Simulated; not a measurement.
**B2Ge (singlet): from a generated start to a stationary point**

Aim: relax a generated start of B2Ge (singlet) and see which bonds hold.

The runs use an electronic-structure code, Gaussian basis; RKS PBE0/def2-TZVP.

### 1 Where the work starts

3 atoms, charge 0, spin multiplicity 1.

Atoms are counted from 1 here; the program's logs count them from 0.

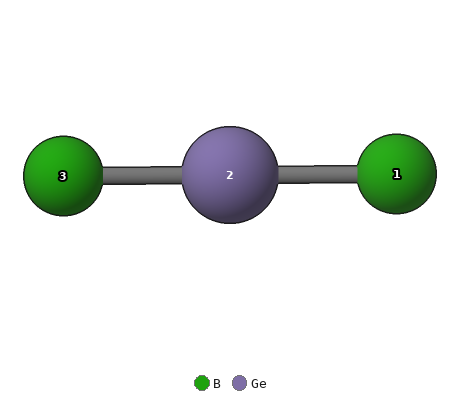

As it starts; boron green, germanium purple; atoms are numbered from 1 in the order of the file.

The start was built by rule and, where that kept it together, relaxed with GFN2-xTB. Sticks and bond lists go by distance. No spin-orbit coupling is included. 

### 2 The run

Contents of in.yaml:

```yaml
crystal:
  periodic: [false, false, false]
  atoms:
    - {symbol: B, position_ang: [0.000000, 0.000000, -1.803805]}
    - {symbol: Ge, position_ang: [0.000000, 0.000000, 0.000000]}
    - {symbol: B, position_ang: [0.000000, 0.000000, 1.803805]}
basis:
  gaussian: {orbitals: def2-TZVP}
hamiltonian: {xc: pbe0}
relax: {f_tol: 0.004, max_steps: 80}
```

Command:

```bash
$ dft run in.yaml --threads 1 --pin off --events-out ev --progress --plain --max-ram 2176MiB
```

Standard output:

```text
Functional definition: PBE0
  name "PBE0"
  cite "Adamo & Barone, J. Chem. Phys. 110, 6158 (1999) doi:10.1063/1.478522"
  cite "Perdew, Burke & Ernzerhof, Phys. Rev. Lett. 77, 3865 (1996) doi:10.1103/PhysRevLett.77.3865"
  parent pbe
  parameter a = 0.25
  parameter kappa = 0.804
  parameter beta = 0.06672455060314922
  exchange = (1 - a)*pbe_x(kappa = kappa, mu = beta*pi^2/3) + a*exact_x
  correlation = pbe_c(beta = beta)
739 factors; their error is unknown
mean field evaluation 1: about -57851.4794 eV, gradient 1.6e1 eV
mean field evaluation 2: about -57851.7090 eV, gradient 1.1e1 eV
mean field evaluation 4: about -57852.0594 eV, gradient 7.4e-1 eV
mean field evaluation 8: about -57852.3328 eV, gradient 1.8e-1 eV
mean field evaluation 16: about -57852.3021 eV, gradient 1.6e0 eV
mean field -57852.33287796 eV, -2126.0340195453 hartree, gradient 2.7e-5 eV, S^2 0.000000; 1 other end points of the search recorded, 0 dependent functions left out
the calculation of the forces begins
reference -57852.33290078 eV, -2126.0340203839 hartree; 21, 21 occupied and 89, 89 virtual orbitals, 739 factors
relax step   1: F+E_penalty+E_count = -57852.33287796 eV  Δ(F+E_penalty+E_count) = +0.000e0 eV  max|allowed force component| = 1.825e0 eV/Å  Δτ_max = 0.0000 Å  (42 SCF iters, accepted)
these checks for a lower state are left out or cut short: starts, cluster_reference, orbital_swaps, neighbouring_geometries, increment
739 factors; their error is unknown
mean field -57852.44286558 eV, -2126.0380615160 hartree, gradient 1.9e-5 eV, S^2 0.000000; 0 other end points of the search recorded, 0 dependent functions left out
the calculation of the forces begins
reference -57852.44288866 eV, -2126.0380623639 hartree; 21, 21 occupied and 89, 89 virtual orbitals, 739 factors
relax step   2: F+E_penalty+E_count = -57852.44286558 eV  Δ(F+E_penalty+E_count) = -1.100e-1 eV  max|allowed force component| = 8.055e-1 eV/Å  Δτ_max = 0.0423 Å  (38 SCF iters, accepted)
these checks for a lower state are left out or cut short: starts, cluster_reference, orbital_swaps, neighbouring_geometries, increment
739 factors; their error is unknown
mean field evaluation 32: about -57852.4743 eV, gradient 1.4e-5 eV
mean field -57852.47425117 eV, -2126.0392149150 hartree, gradient 1.1e-5 eV, S^2 0.000000; 0 other end points of the search recorded, 0 dependent functions left out
the calculation of the forces begins
reference -57852.47427447 eV, -2126.0392157714 hartree; 21, 21 occupied and 89, 89 virtual orbitals, 739 factors
relax step   3: F+E_penalty+E_count = -57852.47425117 eV  Δ(F+E_penalty+E_count) = -3.139e-2 eV  max|allowed force component| = 7.972e-2 eV/Å  Δτ_max = 0.0363 Å  (51 SCF iters, accepted)
these checks for a lower state are left out or cut short: starts, cluster_reference, orbital_swaps, neighbouring_geometries, increment
739 factors; their error is unknown
mean field -57852.47460183 eV, -2126.0392278016 hartree, gradient 1.6e-6 eV, S^2 0.000000; 0 other end points of the search recorded, 0 dependent functions left out
the calculation of the forces begins
reference -57852.47462516 eV, -2126.0392286590 hartree; 21, 21 occupied and 89, 89 virtual orbitals, 739 factors
relax step   4: F+E_penalty+E_count = -57852.47460183 eV  Δ(F+E_penalty+E_count) = -3.507e-4 eV  max|allowed force component| = 1.448e-3 eV/Å  Δτ_max = 0.0045 Å  (51 SCF iters, accepted)
739 factors; their error is unknown
mean field evaluation 64: about -57852.4746 eV, gradient 4.3e-5 eV
mean field -57852.47460183 eV, -2126.0392278016 hartree, gradient 1.6e-6 eV, S^2 0.000000; 5 other end points of the search recorded, 0 dependent functions left out
the calculation of the forces begins
reference -57852.47462516 eV, -2126.0392286590 hartree; 21, 21 occupied and 89, 89 virtual orbitals, 739 factors
Total energy: -57852.47462516 eV, -2126.0392286590 hartree
Atom 0 at     0.000000    -0.000000    -1.886978 Å, force     0.000000     0.000000     0.001448 eV/Å
Atom 1 at    -0.000000     0.000000    -0.000000 Å, force    -0.000000     0.000000    -0.000000 eV/Å
Atom 2 at     0.000000    -0.000000     1.886978 Å, force     0.000000    -0.000000    -0.001448 eV/Å
Dipole moment:     0.000000     0.000000    -0.000000 e Å
```

It took 30 s on 1 thread of AMD EPYC 7R43, shared host; peak memory 0.26 GiB.

Step by step:

```
step  energy from step 1 (eV)  largest force component (eV/Å)
   1                   0.0000                          1.8251
   2                  -0.1100                          0.8055
   3                  -0.1414                          0.0797
   4                  -0.1417                          0.0014
```

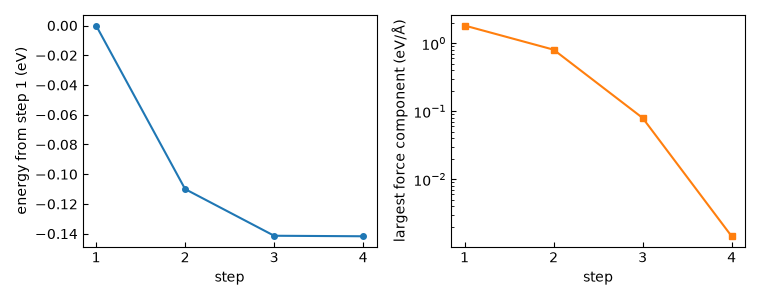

Energy and force, step by step.

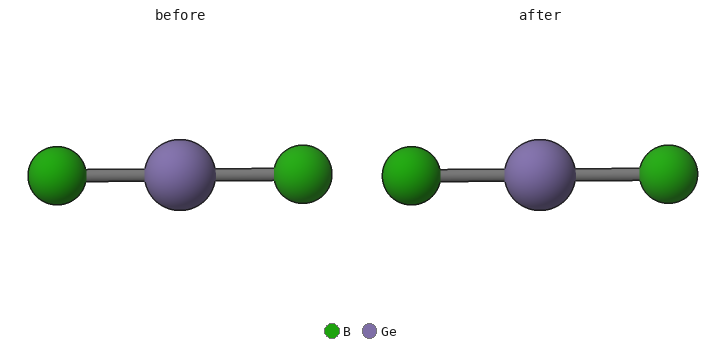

The geometry before (left) and after (right).

Bonds that changed most:

```csv
bond,before (Å),after (Å),change (Å)
Ge2–B3,1.804,1.887,+0.083
B1–Ge2,1.804,1.887,+0.083
```

Mulliken charges at the end point, from the report:

```csv
atom,value (e)
B1,0.07
Ge2,-0.15
B3,0.07
```

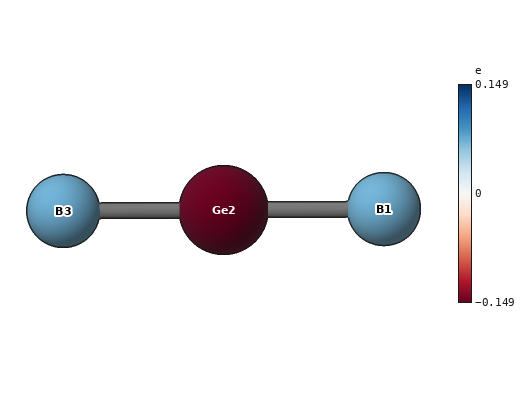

Mulliken charges at the end point, from the report, as colours on the atoms.

At the end: Bond lengths: B1–Ge2 1.887 Å, Ge2–B3 1.887 Å. Angles: B1–Ge2–B3 180.0°.

### 3 What came out

| quantity | value |
| --- | --- |
| steps | 4 |
| energy gained | 0.142 eV |
| shift from the start (rms) | 0.068 Å |
| total energy | -57852.4746 eV |
| dipole moment | 0.00 D |

In words: The bonds of the start are those of the end. Ge2–B3 went from 1.804 to 1.887 Å. No vibrations were run, so this is a stationary point, not a proven minimum, and this spin need not be the ground state's.
